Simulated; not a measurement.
# P2W (Cmc2_1): a Bloch–Grüneisen fit of the computed resistivity

Can the computed ρ(T) of P2W (Cmc2_1) be held by the Bloch–Grüneisen form, and does the fit predict a row it has not seen?

The resistivities were computed with an electronic-structure code (DFT PBEsol, scalar-relativistic, plane waves, PAW; PAW set soft_1) from the linearised Boltzmann equation with harmonic phonons, on q 4×4×3, k 12×12×9, scattering 16×16×12; the fit below is done by hand on them.

## (1) Computed resistivities

It takes space group Cmc2_1 (No. 36, orthorhombic). Conventional cell: a = 3.151 Å, b = 11.137 Å, c = 4.951 Å, α = 90.00°, β = 90.00°, γ = 90.00°. P on site a has 1 P at 2.16 Å and 4 W at 2.48 Å as nearest neighbours. Around P on site a lie 1 P at 2.16 Å and 3 W at 2.48 Å. W on site a is surrounded by 7 P at 2.48 Å.

This is the relaxed cell of the run, from steps not shown here.

The mean resistivity of the three axes from 50 to 800 K, with one row held back; the colder rows stay outside the fit and test it at the end:

| T (K) | ρ (μΩ cm) |
| --- | --- |
| 50 | 0.7516 |
| 80 | 3.088 |
| 100 | 5.402 |
| 150 | 12.88 |
| 200 | 21.35 |
| 273 | ? |
| 300 | 38.25 |
| 400 | 54.17 |
| 500 | 69.01 |
| 600 | 82.84 |
| 800 | 108.2 |

The resistivity is not converged: the component that moves most changes by 16 % between the two finest meshes at 300 K. No spin–orbit coupling, which matters for W.

## (2) The fit

Bloch and Grüneisen's form is ρ(T) = A (T/Θ)⁵ J₅(Θ/T), with J₅(z) the integral of x⁵/((eˣ − 1)(1 − e⁻ˣ)) from 0 to z. It goes as T⁵ far below Θ and as A T/(4Θ) far above. For a trial Θ the best A is the geometric mean of ρ/[(T/Θ)⁵ J₅] over the rows, and the scatter of that ratio measures the fit:

```
Θ (K)  A (μΩ cm)  scatter (%)
  242      97.76         39.0
  324      150.8         20.7
  364      182.7         12.4
  404      219.3          8.0
  444      261.2         12.7
  504      335.2         25.1
  606      497.4         46.9
```

The scatter is least at Θ = 404 K, with A = 219.3 μΩ cm (8.0 % r.m.s.).

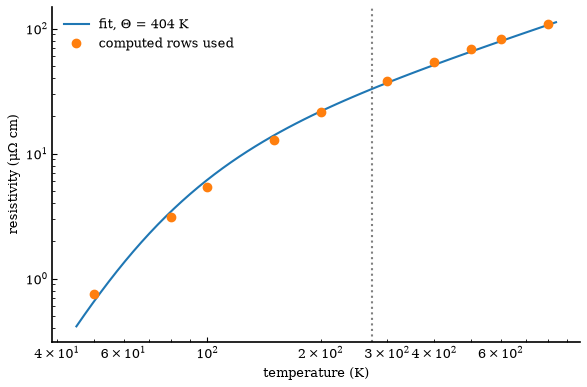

The fit through the rows used; the dotted line marks the temperature held back.

## (3) The row held back

At T = 273 K, Θ/T = 1.480, J₅ = 1.064 and (T/Θ)⁵ = 0.1409, so the fit gives 32.89 μΩ cm. The computed value is 33.77 μΩ cm: the fit is off by -2.62 %. Outside its range, at 20 K, it gives 0.00811 against 0.0164 μΩ cm computed, 0.49 times that; at that temperature the run's own test moves by 35 % between meshes in the component that moves most. Among the rows used, the largest miss is +14.2 %, at 100 K.

## (4) Reading Θ and A

Θ = 404 K is 1.37 times ħω_log/k_B (295 K) and 0.52 of the highest phonon frequency (784 K). The high-temperature slope of the fit, A/(4Θ), is 0.136 μΩ cm/K. The same slope from the run's transport coupling and plasma energy, 2π k_B λ_tr/(ħ ε₀ ω_p²) with λ_tr = 0.2, 0.189, 0.178 (xx, yy, zz) and ħω_p = 2.37, 1.94, 2.60 (xx, yy, zz) eV, is 0.150 μΩ cm/K in the mean of the axes, +10.8 % from it. For comparison, the computed rows rise by 0.127 μΩ cm/K between the two hottest.

## (5) Results

```json
{
 "Θ": "404 K",
 "A": "219.3 μΩ cm",
 "scatter of the fit": "8.0 %",
 "held-back row at 273 K, fit against computed": "32.89 against 33.77 μΩ cm"
}
```

What this shows: Two numbers, Θ = 404 K and A = 219 μΩ cm, hold the computed ρ(T) from 50 to 800 K within 8.05 % r.m.s. and predict the held-back row within 2.62 %. At 20 K, outside the rows fitted, it gives 0.49 times the computed value. The misses are not random: the largest is +14.2 %, at 100 K. So large a scatter means that the form does not describe this metal. By the run's own test the resistivity at 300 K moves by 16 % between its two finest scattering meshes, in the component that moves most. The mean hides an anisotropy: at 300 K the components are 36.6, 51.1, 27.0 (xx, yy, zz) μΩ cm. Spin–orbit coupling is left out. The fit describes the calculation: impurities, thermal expansion, changes of phase and anharmonicity are in neither.

Measured cost: 7.2 min on 1 × NVIDIA GB200 (shared by up to 2 runs) with 16 threads of Arm Neoverse V2, shared host (DFPT phonons and electron-phonon coupling, PBEsol, P2W, 6 atoms, k-mesh 12×12×9, cutoff 420 eV, q-mesh 4×4×3, dense mesh 16×16×12).

[Logs are printed without paths, hosts, clocks, repeated set-up lines and the standing remarks that a program may print on its own settings, such as how far it seeks lower states.]

[Hosts, paths, dates, database ids (printed as entryN), source tags and the programs' standing remarks are cut or masked in the printed files.]
